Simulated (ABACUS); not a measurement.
## Tune calculation of NiSi2 (part 1 of 2)

System: NiSi2 (Fm-3m, 3 atoms in the cell).
Method: Kohn-Sham DFT of a periodic cell, PBE, PseudoDojo NC SR 0.5 PBE stringent, spin-polarised (ABACUS 3.10.1).

The structure derives from an entry of the Crystallography Open Database. It belongs to a series of runs on one base structure; here: mixing_beta: 0.6.

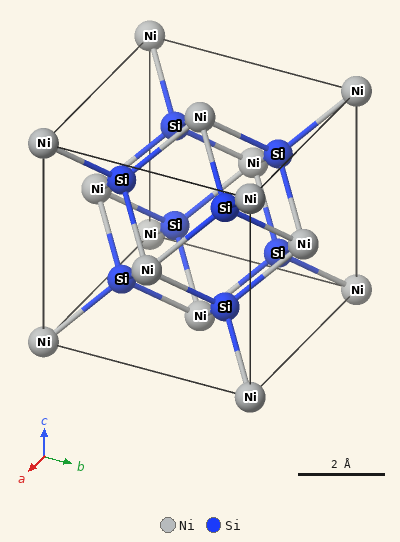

The structure as given in the input (ball-and-stick view of the cell 4 times as large as that of the calculation, set on its symmetry axes, seen at an oblique angle).

## Input file
```
INPUT_PARAMETERS
suffix              Si2Ni
calculation         scf
basis_type          lcao
pseudo_dir          ./
orbital_dir         ./
symmetry            1
dft_functional      pbe
ecutwfc             105
pseudo_rcut         7
nspin               2
nbands              18
ks_solver           genelpa
smearing_method     gauss
smearing_sigma      0.00734986
scf_thr             1e-07
scf_nmax            60
mixing_type         broyden
mixing_beta         0.6
cal_force           1
cal_stress          1
out_mul             1
```

## File STRU
```
ATOMIC_SPECIES
Ni 58.6934 Ni.upf
Si 28.0850 Si.upf

NUMERICAL_ORBITAL
Ni_confined-atom_7au_3s2p2d1f.orb
Si_confined-atom_7au_2s2p1d.orb

LATTICE_CONSTANT
1.8897261246

LATTICE_VECTORS
0.0000000000 2.7030000000 2.7030000000
2.7030000000 0.0000000000 2.7030000000
2.7030000000 2.7030000000 0.0000000000

ATOMIC_POSITIONS
Direct

Ni
0.0
1
0.0000000000 0.0000000000 0.0000000000 1 1 1 mag 1

Si
0.0
2
0.7500000000 0.7500000000 0.7500000000 1 1 1 mag 0
0.2500000000 0.2500000000 0.2500000000 1 1 1 mag 0
```

## File KPT
```
K_POINTS
0
Gamma
8 8 8 0 0 0
```

Machine: 4 threads of AMD EPYC 7571, 12 GiB of memory available, shared host.

Launch command:
```bash
OMP_NUM_THREADS=1 mpirun -np 4 abacus > log
```

## The program's output
```
ABACUS v3.10.1

               Atomic-orbital Based Ab-initio Computation at UStc

 ------------------------------------------------------------------------------------

 READING GENERAL INFORMATION
                           global_out_dir = OUT.Si2Ni/
                           global_in_card = INPUT
                               pseudo_dir = ./
                              orbital_dir = ./
                                    DSIZE = 4
                                    GSIZE = 1

 READING UNITCELL INFORMATION
                                    ntype = 2
                  lattice constant (Bohr) = 1.88973
              lattice constant (Angstrom) = 1

 READING ATOM TYPE 1
                               atom label = Ni
                      L=0, number of zeta = 3
                      L=1, number of zeta = 2
                      L=2, number of zeta = 2
                      L=3, number of zeta = 1
             number of atom for this type = 1
               magnetization of element 1 = 1

 READING ATOM TYPE 2
                               atom label = Si
                      L=0, number of zeta = 2
                      L=1, number of zeta = 2
                      L=2, number of zeta = 1
             number of atom for this type = 2
               magnetization of element 2 = 0

                        TOTAL ATOM NUMBER = 3
DIRECT COORDINATES
    atom                   x                   y                   z     mag                  vx                  vy                  vz
taud_Ni1            0.0000000000        0.0000000000        0.0000000000  1.0000        0.0000000000        0.0000000000        0.0000000000
taud_Si1            0.7500000000        0.7500000000        0.7500000000  0.0000        0.0000000000        0.0000000000        0.0000000000
taud_Si2            0.2500000000        0.2500000000        0.2500000000  0.0000        0.0000000000        0.0000000000        0.0000000000

                          Volume (Bohr^3) = 266.541
                             Volume (A^3) = 39.4973

 Lattice vectors: (Cartesian coordinate: in unit of a_0)
                   +0              +2.703              +2.703
               +2.703                  +0              +2.703
               +2.703              +2.703                  +0
 Reciprocal vectors: (Cartesian coordinate: in unit of 2 pi/a_0)
             -0.18498            +0.18498            +0.18498
             +0.18498            -0.18498            +0.18498
             +0.18498            +0.18498            -0.18498
 The esolver type has been set to : ksdft_lcao

                PAO radial cut off (Bohr) = 7

 Read in pseudopotential file is Ni.upf
                     pseudopotential type = NC
          exchange-correlation functional = PBE
                 nonlocal core correction = 1
                        valence electrons = 18
                                     lmax = 2
                           number of zeta = 4
                     number of projectors = 6
                           L of projector = 0
                           L of projector = 0
                           L of projector = 1
                           L of projector = 1
                           L of projector = 2
                           L of projector = 2
                PAO radial cut off (Bohr) = 7

 Read in pseudopotential file is Si.upf
                     pseudopotential type = NC
          exchange-correlation functional = PBE
                 nonlocal core correction = 1
                        valence electrons = 4
                                     lmax = 2
                           number of zeta = 2
                     number of projectors = 6
                           L of projector = 0
                           L of projector = 0
                           L of projector = 1
                           L of projector = 1
                           L of projector = 2
                           L of projector = 2
     initial pseudo atomic orbital number = 18
 The readin total magnetization is 1

 SETUP THE ELECTRONS NUMBER
            electron number of element Ni = 18
      total electron number of element Ni = 18
            electron number of element Si = 4
      total electron number of element Si = 8
            AUTOSET number of electrons:  = 26
                           occupied bands = 13
                                   NLOCAL = 52
                                   NBANDS = 18
                                   NBANDS = 18
                                   NLOCAL = 52

%%%%%%%%%%%%%%%%%%%%%%%%%%%%%%%%%%%%%%%%%%%%%%%%%%%%%%%%%%%%%%%%%%%%%%%%%%%%%%%%%%%%%%%%%%%%%%%%%%%%%%%%%%
 Warning: the number of valence electrons in pseudopotential > 10 for Ni: [Ar] 3d8 4s2
 Pseudopotentials with additional electrons can yield (more) accurate outcomes, but may be less efficient.
 If you're confident that your chosen pseudopotential is appropriate, you can safely ignore this warning.
%%%%%%%%%%%%%%%%%%%%%%%%%%%%%%%%%%%%%%%%%%%%%%%%%%%%%%%%%%%%%%%%%%%%%%%%%%%%%%%%%%%%%%%%%%%%%%%%%%%%%%%%%%

 SETUP THE PLANE WAVE BASIS
 energy cutoff for charge/potential (unit:Ry) = 420
            fft grid for charge/potential = [ 48, 48, 48 ]
                        fft grid division = [ 4, 4, 4 ]
        big fft grid for charge/potential = [ 12, 12, 12 ]
                                     nbxx = 432
                                     nrxx = 27648

 SETUP PLANE WAVES FOR CHARGE/POTENTIAL
                    number of plane waves = 38781
                         number of sticks = 1507

 PARALLEL PW FOR CHARGE/POTENTIAL
     PROC   COLUMNS(POT)             PW
        1            377           9697
        2            376           9693
        3            377           9695
        4            377           9696
 --------------- sum -------------------
        4           1507          38781
                            number of |g| = 372
                                  max |g| = 37.913
                                  min |g| = 0.102652

----------- Double Check Mixing Parameters Begin ------------
mixing_type: broyden
mixing_beta: 0.6
mixing_gg0: 1
mixing_gg0_min: 0.1
mixing_beta_mag: 1.6
mixing_gg0_mag: 0
mixing_ndim: 8
----------- Double Check Mixing Parameters End ------------

 LATTICE VECTORS: (CARTESIAN COORDINATE: IN UNIT OF A0)
                   +0              +2.703              +2.703
               +2.703                  +0              +2.703
               +2.703              +2.703                  +0
                       right hand lattice = 1
                                   NORM_A = 3.82262
                                   NORM_B = 3.82262
                                   NORM_C = 3.82262
                           ALPHA (DEGREE) = 60
                           BETA  (DEGREE) = 60
                           GAMMA (DEGREE) = 60

 The lattice vectors have been changed (STRU_SIMPLE.cif)

(for optimal symmetric configuration:)
                             BRAVAIS TYPE = 3
                     BRAVAIS LATTICE NAME = 03. Cubic F (face-centered)
                                    ibrav = 3
                                    IBRAV = 3
                                  BRAVAIS = FACE CENTERED CUBIC
                       LATTICE CONSTANT A = 5.406
Original cell was already a primitive cell.
                        ROTATION MATRICES = 48
              PURE POINT GROUP OPERATIONS = 48
                   SPACE GROUP OPERATIONS = 48
                              POINT GROUP = O_h
               POINT GROUP IN SPACE GROUP = O_h

 SETUP K-POINTS
                                    nspin = 2
                   Input type of k points = Monkhorst-Pack(Gamma)
                                   nkstot = 512
                       right hand lattice = 1
(for reciprocal lattice: )
                             BRAVAIS TYPE = 2
                     BRAVAIS LATTICE NAME = 02. Cubic I (body-centered)
                                    ibrav = 2
                       right hand lattice = 1
(for k-lattice: )
                             BRAVAIS TYPE = 2
                     BRAVAIS LATTICE NAME = 02. Cubic I (body-centered)
                                    ibrav = 2
                       right hand lattice = 1
                        ROTATION MATRICES = 48
                               nkstot_ibz = 29
K-POINTS REDUCTION ACCORDING TO SYMMETRY
     IBZ    DIRECT_X    DIRECT_Y    DIRECT_Z  WEIGHT  ibz2bz
       1  0.00000000  0.00000000  0.00000000  0.0020       0
       2  0.12500000  0.12500000  0.12500000  0.0156       1
       3  0.25000000  0.25000000  0.25000000  0.0156       2
       4  0.37500000  0.37500000  0.37500000  0.0156       3
       5  0.50000000  0.50000000  0.50000000  0.0078       4
       6  0.12500000  0.12500000  0.00000000  0.0117       9
       7  0.25000000  0.25000000  0.12500000  0.0469      10
       8  0.37500000  0.37500000  0.25000000  0.0469      11
       9  0.50000000  0.50000000  0.37500000  0.0469      12
      10  0.50000000  0.37500000  0.37500000  0.0469      13
      11  0.37500000  0.25000000  0.25000000  0.0469      14
      12  0.12500000  0.12500000  0.25000000  0.0234      15
      13  0.25000000  0.25000000  0.00000000  0.0117      18
      14  0.37500000  0.37500000  0.12500000  0.0469      19
      15  0.50000000  0.50000000  0.25000000  0.0469      20
      16 -0.37500000  0.37500000  0.37500000  0.0469      21
      17  0.50000000  0.25000000  0.25000000  0.0234      22
      18  0.37500000  0.37500000  0.00000000  0.0117      27
      19  0.50000000  0.50000000  0.12500000  0.0469      28
      20 -0.25000000  0.37500000  0.37500000  0.0234      29
      21  0.50000000  0.50000000  0.00000000  0.0059      36
      22  0.37500000  0.25000000  0.12500000  0.0469      83
      23  0.50000000  0.37500000  0.25000000  0.0938      84
      24  0.50000000  0.37500000 -0.37500000  0.0469      85
      25  0.50000000  0.37500000  0.12500000  0.0469      92
      26  0.50000000  0.37500000 -0.25000000  0.0938      93
      27 -0.37500000  0.37500000  0.25000000  0.0469      94
      28 -0.12500000  0.50000000  0.37500000  0.0234     101
      29  0.50000000  0.25000000 -0.25000000  0.0117     166

                               nkstot now = 29
[... K-POINTS DIRECT COORDINATES: 29 rows ...]

           k-point number in this process = 29
       minimum distributed K point number = 29
[... stars of the k points ...]
                             nks(nspin=2) = 58
                          nkstot(nspin=2) = 58

[... K-POINTS CARTESIAN COORDINATES: 58 rows ...]

[... K-POINTS DIRECT COORDINATES: 58 rows ...]

 SETUP PLANE WAVES FOR WAVE FUNCTIONS
     energy cutoff for wavefunc (unit:Ry) = 105
              fft grid for wave functions = [ 48, 48, 48 ]
                    number of plane waves = 6183
                         number of sticks = 439

 PARALLEL PW FOR WAVE FUNCTIONS
     PROC   COLUMNS(POT)             PW
        1            110           1546
        2            109           1546
        3            110           1545
        4            110           1546
 --------------- sum -------------------
        4            439           6183

 SET NONLOCAL PSEUDOPOTENTIAL PROJECTORS
 SET NONLOCAL PSEUDOPOTENTIAL PROJECTORS
 max number of nonlocal projetors among all species is 6

 -------------------------------------------
 SELF-CONSISTENT
 -------------------------------------------

 SETUP SEARCHING RADIUS FOR PROGRAM TO SEARCH ADJACENT ATOMS
                  longest orb rcut (Bohr) = 7
   longest nonlocal projector rcut (Bohr) = 1.94
                     search radius (Bohr) = 17.9
              searching radius is (Bohr)) = 17.9
         searching radius unit is (Bohr)) = 1.89
                         PeriodicBoundary = 1
                        Radius(unit:lat0) = 9.46
                                   glayer = [ 5, 5, 5 ]
                             glayer_minus = [ 4, 4, 4 ]

Find the coordinate range of the input atom(unit:lat0).
                                  min_tau = [ -21.6, -21.6, -21.6 ]
                                  max_tau = [ 25.7, 25.7, 25.7 ]
                                BoxNumber = [ 9, 9, 9 ]

 SETUP EXTENDED REAL SPACE GRID FOR GRID INTEGRATION
                          real space grid = [ 48, 48, 48 ]
                 big cell numbers in grid = [ 12, 12, 12 ]
             meshcell numbers in big cell = [ 4, 4, 4 ]
                        extended fft grid = [ 15, 15, 15 ]
                dimension of extened grid = [ 43, 43, 43 ]
                            UnitCellTotal = 125
              Atom number in sub-FFT-grid = 3
    Local orbitals number in sub-FFT-grid = 52
                                ParaV.nnr = 54506
                                 init_chg = atomic

 LCAO ALGORITHM --------------- ION=   1  ELEC=   1--------------------------------
          total magnetism (Bohr mag/cell) = 0.165013
       absolute magnetism (Bohr mag/cell) = 0.204505
                        nelec for spin up = 13.0825
                      nelec for spin down = 12.9175

 Density error is 0.0811581309642
----------------------------------------------------------
     Energy           Rydberg                 eV
----------------------------------------------------------
 E_KohnSham     -355.2356682764      -4833.2292213971
 E_Harris       -344.3150038921      -4684.6459598246
 E_Fermi        0.9441994626         12.8464927399
----------------------------------------------------------

 LCAO ALGORITHM --------------- ION=   1  ELEC=   2--------------------------------
          total magnetism (Bohr mag/cell) = -0.0243083
       absolute magnetism (Bohr mag/cell) = 0.0865777
                        nelec for spin up = 12.9878
                      nelec for spin down = 13.0122

 Density error is 0.137423312108
----------------------------------------------------------
     Energy           Rydberg                 eV
----------------------------------------------------------
 E_KohnSham     -355.0647106475      -4830.9032235270
 E_Harris       -386.8971245616      -5264.0054338533
 E_Fermi        1.0755453927         14.6335457982
----------------------------------------------------------

 LCAO ALGORITHM --------------- ION=   1  ELEC=   3--------------------------------
          total magnetism (Bohr mag/cell) = -0.0385635
       absolute magnetism (Bohr mag/cell) = 0.0415601
                        nelec for spin up = 12.9807
                      nelec for spin down = 13.0193

 Density error is 0.030152352753
----------------------------------------------------------
     Energy           Rydberg                 eV
----------------------------------------------------------
 E_KohnSham     -355.3605962188      -4834.9289532527
 E_Harris       -349.2053127216      -4751.1820248850
 E_Fermi        0.9573556495         13.0254918462
----------------------------------------------------------

 LCAO ALGORITHM --------------- ION=   1  ELEC=   4--------------------------------
          total magnetism (Bohr mag/cell) = -0.000819677
       absolute magnetism (Bohr mag/cell) = 0.00525487
                        nelec for spin up = 12.9996
                      nelec for spin down = 13.0004

 Density error is 0.0164888017996
----------------------------------------------------------
     Energy           Rydberg                 eV
----------------------------------------------------------
 E_KohnSham     -355.3743990103      -4835.1167498652
 E_Harris       -357.3518446589      -4862.0212781718
 E_Fermi        0.9834044175         13.3799035157
```
